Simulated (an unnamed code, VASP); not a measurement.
# Cross-check of ScAl3C3 between VASP and the unnamed code, part 2 of 2

One calculation is typed for both programs; each brings its own data sets and cutoff. How far apart do they land?  The cell is taken from a series of runs on this material, whose earlier steps may have relaxed or scaled it; both programs get it as it stands.

VASP 6.6.1 and the unnamed code.

So far. Step 2 (VASP: single point, PBEsol): The run ends at a pressure of -2.23 GPa, with forces up to 0.26 eV/Å.

### 3. The unnamed code: single point, PBEsol

Level of this step: the unnamed code beside VASP: Kohn-Sham DFT, plane waves, PBEsol (unnamed code).

The unnamed code runs on its default PAW (the set named soft_2) files.

The same cell, functional, mesh and smearing now go to the unnamed code, which takes its cutoff from its data sets.

Input file input.yaml:

```yaml
crystal:
  lattice:
    - [3.355, 0.0, 0.0]
    - [-1.6775, 2.9055152297, 0.0]
    - [0.0, 0.0, 16.776]
  atoms:
    - { symbol: Sc, position: [0.0, 0.0, 0.5] }
    - { symbol: Sc, position: [0.0, 0.0, 0.0] }
    - { symbol: Al, position: [0.6666666667, 0.3333333333, 0.25] }
    - { symbol: Al, position: [0.3333333333, 0.6666666667, 0.75] }
    - { symbol: Al, position: [0.6666666667, 0.3333333333, 0.8707] }
    - { symbol: Al, position: [0.3333333333, 0.6666666667, 0.3707] }
    - { symbol: Al, position: [0.6666666667, 0.3333333333, 0.6293] }
    - { symbol: Al, position: [0.3333333333, 0.6666666667, 0.1293] }
    - { symbol: C, position: [0.6666666667, 0.3333333333, 0.4124] }
    - { symbol: C, position: [0.3333333333, 0.6666666667, 0.9124] }
    - { symbol: C, position: [0.6666666667, 0.3333333333, 0.0876] }
    - { symbol: C, position: [0.3333333333, 0.6666666667, 0.5876] }
    - { symbol: C, position: [0.6666666667, 0.3333333333, 0.75] }
    - { symbol: C, position: [0.3333333333, 0.6666666667, 0.25] }
kpoints:
  mp_grid: { grid: [6, 6, 1] }
scf:
  occupations: { method: fermi_dirac, width: 0.02 }
hamiltonian:
  xc: pbesol
output:
  forces: true
  stress: true
  efg: { quadrupole_moments_barn: { Sc: -0.22, Al: 0.1466 } }
  write_density: true
  write_potential: true
  elf: true
  volumetric_format: npy
```

Run with:

```bash
$ dft run input.yaml --threads 4 --pin off --max-ram 8192MiB --backend cpu --events-out ev --progress --plain --runs-dir out
```

Numbers of over 12 decimals in the logs are rounded to 6 here.

Log:

```text
Engine: dft, aarch64-unknown-linux-gnu
Pseudopotentials: kind: paw
Pseudopotential: Sc, paw, valence charge 11, recommended cutoff 420 eV (normal), Sc.paw
Pseudopotential: Al, paw, valence charge 3, recommended cutoff 420 eV (normal), Al.paw
Pseudopotential: C, paw, valence charge 4, recommended cutoff 420 eV (normal), C.paw
Functional definition: PBEsol
  exchange = pbesol_x
  correlation = pbesol_c
Crystal: 14 atoms, lattice volume = 163.533 Å³
Basis set: ecut = 420 eV, 3237 PW (Γ), exchange–correlation on 48×48×240 points (8 copies of the dense FFT grid, shifted against one another)
Bands: 46, of which v1, the nominal top of the filled ones, is band 32 counted from 1 (31 counted from 0)
Symmetry: 24 space group operations
Space group: P63/mmc (ITA 194), of the structure as read, at distance tolerance 5.5e-5 Å
k-points: 7 of 36
Non-local potential: Sc, projectors of the file, l = 0: 3, l = 1: 2, l = 2: 3, l = 3: 1
Non-local potential: Al, projectors of the file, l = 0: 2, l = 1: 2, l = 2: 1
Non-local potential: C, projectors of the file, l = 0: 2, l = 1: 2, l = 2: 1
PAW form: soft (Blöchl's): semilocal exchange-correlation on the pseudo side does not see the compensation charge
PAW frozen core: Sc, regenerated for the run's functional, and the local potential with it (the file was generated under x = pbe(κ = 0.804, μ = 0.219515), c = pbe(β = 0.066725))
PAW frozen core: Al, regenerated for the run's functional, and the local potential with it (the file was generated under x = pbe(κ = 0.804, μ = 0.219515), c = pbe(β = 0.066725))
PAW frozen core: C, regenerated for the run's functional, and the local potential with it (the file was generated under x = pbe(κ = 0.804, μ = 0.219515), c = pbe(β = 0.066725))
PAW one-centre angular grid: Sc, 590 points (default); XC on 64 Gauss nodes
PAW one-centre angular grid: Al, 110 points (default); XC on 64 Gauss nodes
PAW one-centre angular grid: C, 110 points (default); XC on 64 Gauss nodes
Initial density: superposition of atomic densities (neutral atoms: chi_scale 0, normalization atom), corrected by the library's trained network
Initial wavefunctions: pseudopotential atomic-orbital guess
Functional: x = pbesol(κ = 0.804, μ = 0.123457), c = pbesol(β = 0.046)
SCF iter   1: F=—  HF=-8855.322225 eV  |F-HF|=—  |Δ(HF+E_count)|=         —  Δρ=6.91e-3  dr2=1.13e-1  ethr=1.77e-3  ⟨swp⟩=6.1  Hψ=1456  notcnv=0  defer=7
preconditioner: auto → Resta (q_TF=auto, 2.333 Å⁻¹)  ε∞=6.3  [insulator: Δε(μ)=0.231 eV  Ē_g=8.715 eV  σ=0.020 eV  W_gap=0.67  n_scr=42 (ndim 8)  ℏωp=20.1 eV  f_vac=0.000  D(μ)=1.85/eV (n_scr^D=6)  ε∞_Penn≈6.3]
SCF iter   2: F=—  HF=-8855.296706 eV  |F-HF|=—  |Δ(HF+E_count)|=   2.55e-2  Δρ=2.47e-3  dr2=1.62e-2  ethr=1.77e-4  ⟨swp⟩=3.0  Hψ=566  notcnv=0  defer=44
SCF iter   3: F=—  HF=-8855.293383 eV  |F-HF|=—  |Δ(HF+E_count)|=   3.32e-3  Δρ=4.83e-4  dr2=5.11e-4  ethr=2.53e-5  ⟨swp⟩=2.0  Hψ=468  notcnv=0  defer=46
SCF iter   4: F=—  HF=-8855.293347 eV  |F-HF|=—  |Δ(HF+E_count)|=   3.55e-5  Δρ=6.13e-5  dr2=1.74e-5  ethr=7.98e-7  ⟨swp⟩=2.0  Hψ=346  notcnv=0  defer=46
SCF iter   5: F=—  HF=-8855.293413 eV  |F-HF|=—  |Δ(HF+E_count)|=   6.59e-5  Δρ=2.41e-5  dr2=1.38e-6  ethr=2.71e-8  ⟨swp⟩=2.0  Hψ=385  notcnv=0  defer=46
SCF iter   6: F=-8855.293413 eV  HF=-8855.293413 eV  |F-HF|=1.00e-8  |Δ(HF+E_count)|=   5.24e-8  Δρ=3.61e-6  dr2=3.44e-8  ethr=1.56e-10  ⟨swp⟩=12.3  Hψ=2113  notcnv=0
SCF 1 converged in 6 iterations: F = -8855.293413 eV  dr2 = 3.44e-8
  greatest PAW one-centre occupation: 0.998 electrons in one spin orbital (limit 2), on the Sc atom at site 1 (counted from 0), in its partial waves of l = 0
SCF converged after 6 iterations
Free energy (F): -8855.293413 eV
Harris-Foulkes:  -8855.293413 eV  (|F-HF|=1.00e-8)
Internal energy: -8855.291098 eV  (E = F + TS)
E sigma→0 (E₀):  -8855.292256 eV
Entropy (-TS):   -0.002315 eV (-0.165 meV/atom)
Fermi energy:    9.716892 eV
--- Per-component energies (eV) ---
  E_band       = -157.717722
  E_kinetic    = 1209.858146
  E_local      = -2859.269433  (includes V_loc(G=0)·N_el)
  E_nonlocal   = 383.040908
  E_hartree    = 1100.402263
  E_xc         = -739.693012
  E_vxc        = -801.748260  (∫ρ·V_xc dr)
  E_paw        = -5162.335906  (= ΣΔE_a)
  E_vpaw       = -290.400377  (= ΣTr[D̂ρ^β])
  E_aug_tail   = 0.000043  (compensation charges beyond the density's cutoff)
  E_ewald      = -2787.793593
  E_core_change = 0.499487  (= ΣΔE_core)
  E_smearing   = -0.002315  (= −TS)
  E_closure    = -0.000000  (closes the sum)
  Σ components = -8855.293413   (vs F -8855.293413, Δ=0.00e0)
--- Forces (eV/Å), atoms counted from 1 ---
  atom   1  Sc     0.00000000    -0.00000000     0.00000000
  atom   2  Sc     0.00000000    -0.00000000    -0.00000000
  atom   3  Al    -0.00000000     0.00000000     0.00000000
  atom   4  Al     0.00000000    -0.00000000     0.00000000
  atom   5  Al    -0.00000000     0.00000000     0.03362801
  atom   6  Al    -0.00000000    -0.00000000     0.03362801
  atom   7  Al    -0.00000000     0.00000000    -0.03362801
  atom   8  Al    -0.00000000    -0.00000000    -0.03362801
  atom   9  C      0.00000000     0.00000000     0.28312332
  atom  10  C      0.00000000    -0.00000000     0.28312332
  atom  11  C     -0.00000000     0.00000000    -0.28312332
  atom  12  C      0.00000000    -0.00000000    -0.28312332
  atom  13  C      0.00000000    -0.00000000     0.00000000
  atom  14  C      0.00000000     0.00000000     0.00000000
  max |Σ_I F_I| component: 1.85e-17 eV/Å
--- Stress (GPa, compression-positive) ---
       -1.969590       0.000000       0.000000
        0.000000      -1.969590       0.000000
        0.000000       0.000000      -3.486562
  P = ⅓ Tr σ = -2.4752 GPa (-24.752 kbar)
--- PAW observables at the nuclei: V_zz in 10²¹ V/m², potentials from the cell's mean, atoms counted from 1 ---
  atom   1  Sc V_zz =    +0.081473   η = 0.0000   by run symmetry: allowed   C_q = -0.4334 MHz
            electrostatic potential = -2370.130786 V   contact ρ = none
  atom   2  Sc V_zz =    +0.081473   η = 0.0000   by run symmetry: allowed   C_q = -0.4334 MHz
            electrostatic potential = -2370.130786 V   contact ρ = none
  atom   3  Al V_zz =    +7.347272   η = 0.0000   by run symmetry: allowed   C_q = +26.0444 MHz
            electrostatic potential = -1232.044593 V   contact ρ = none
  atom   4  Al V_zz =    +7.347272   η = 0.0000   by run symmetry: allowed   C_q = +26.0444 MHz
            electrostatic potential = -1232.044593 V   contact ρ = none
  atom   5  Al V_zz =    -0.164084   η = 0.0000   by run symmetry: allowed   C_q = -0.5816 MHz
            electrostatic potential = -1231.841844 V   contact ρ = none
  atom   6  Al V_zz =    -0.164084   η = 0.0000   by run symmetry: allowed   C_q = -0.5816 MHz
            electrostatic potential = -1231.841844 V   contact ρ = none
  atom   7  Al V_zz =    -0.164084   η = 0.0000   by run symmetry: allowed   C_q = -0.5816 MHz
            electrostatic potential = -1231.841844 V   contact ρ = none
  atom   8  Al V_zz =    -0.164084   η = 0.0000   by run symmetry: allowed   C_q = -0.5816 MHz
            electrostatic potential = -1231.841844 V   contact ρ = none
  atom   9  C  V_zz =    +0.264522   η = 0.0000   by run symmetry: allowed
            electrostatic potential = -417.675827 V   contact ρ = none
  atom  10  C  V_zz =    +0.264522   η = 0.0000   by run symmetry: allowed
            electrostatic potential = -417.675827 V   contact ρ = none
  atom  11  C  V_zz =    +0.264522   η = 0.0000   by run symmetry: allowed
            electrostatic potential = -417.675827 V   contact ρ = none
  atom  12  C  V_zz =    +0.264522   η = 0.0000   by run symmetry: allowed
            electrostatic potential = -417.675827 V   contact ρ = none
  atom  13  C  V_zz =    +1.136976   η = 0.0000   by run symmetry: allowed
            electrostatic potential = -418.338769 V   contact ρ = none
  atom  14  C  V_zz =    +1.136976   η = 0.0000   by run symmetry: allowed
            electrostatic potential = -418.338769 V   contact ρ = none
--- Band table (eV; the first three rows and the last of 7) ---
  k-point 0: bands = [... 28 lower, 9.2770, 9.4115, 9.4115, 9.7734, 11.4661, 11.7545, 11.7545, 11.7580, ... 10 higher]
  k-point 1: bands = [... 28 lower, 8.6202, 8.6589, 8.9521, 9.3076, 11.1729, 11.3070, 12.0997, 12.3536, ... 10 higher]
  k-point 2: bands = [... 28 lower, 8.0855, 8.3433, 8.4600, 8.5225, 10.1366, 10.4208, 12.1454, 12.6648, ... 10 higher]
  k-point 6: bands = [... 28 lower, 7.1345, 7.1345, 8.3318, 8.3318, 12.2387, 12.2387, 12.2429, 12.2429, ... 10 higher]
```

Run time: 1.6 s. Hardware: 4 threads of Arm Neoverse V2, shared host; peak memory 0.59 GiB.

Reading the cycles: dr2 is the Hartree energy of the density residual (eV), the measure of convergence; HF is the Harris–Foulkes estimate of the energy, which meets the free energy F at convergence.

The run ends at a pressure of -2.48 GPa, with forces up to 0.28 eV/Å.

### 4. Comparison

Known differences besides the PAW data sets themselves: the cutoff is 420 eV in the unnamed code and 520 eV in VASP; the unnamed code makes its cores anew for this functional, VASP keeps those of its PBE data sets. Total energies have different zeros and are not compared.

Both answers:

```
      quantity  unnamed  VASP  difference
pressure (GPa)   -2.48  -2.23       -0.25
```

Forces on 10 of the 14 atoms, picked by the larger force of the two programs (eV/Å; atoms numbered as in POSCAR):

```
atom       unnamed x, y, z          VASP x, y, z
 Al3   0.000, 0.000, 0.000   0.000, 0.000, 0.000
 Al4   0.000, 0.000, 0.000   0.000, 0.000, 0.000
 Al5   0.000, 0.000, 0.034   0.000, 0.000, 0.025
 Al6   0.000, 0.000, 0.034   0.000, 0.000, 0.025
 Al7  0.000, 0.000, -0.034  0.000, 0.000, -0.025
 Al8  0.000, 0.000, -0.034  0.000, 0.000, -0.025
  C9   0.000, 0.000, 0.283   0.000, 0.000, 0.256
 C10   0.000, 0.000, 0.283   0.000, 0.000, 0.256
 C11  0.000, 0.000, -0.283  0.000, 0.000, -0.256
 C12  0.000, 0.000, -0.283  0.000, 0.000, -0.256
```

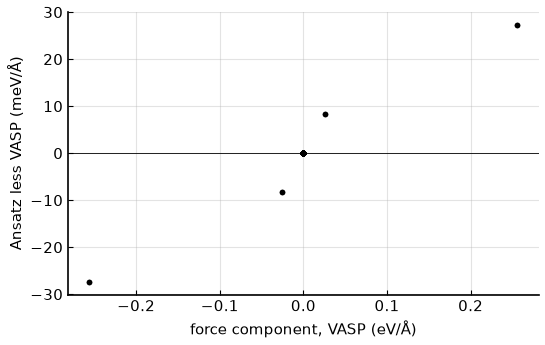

Difference of the force components against their size.

The forces differ by 8.8 meV/Å r.m.s., which is 11.1 % of the r.m.s. force of 0.08 eV/Å (both taken over all components).

### 5. What came out

```json
{
  "r.m.s. force difference (single point, PBEsol)": "8.8 meV/Å"
}
```

The r.m.s. force difference is 8.8 meV/Å (single point, PBEsol), within the 12 meV/Å picked in this series as the mark of a large difference. How closely two codes agree says nothing of how well the functional describes the real material.

[Lines on the potential files, build, host, timing and source positions are cut from VASP's logs without a mark.]

[Logs are printed without paths, hosts, clocks, repeated set-up lines and the standing remarks that a program may print on its own settings, such as how far it seeks lower states.]

[Hosts, paths, dates, database ids (printed as entryN), source tags and the programs' standing remarks are cut or masked in the printed files.]
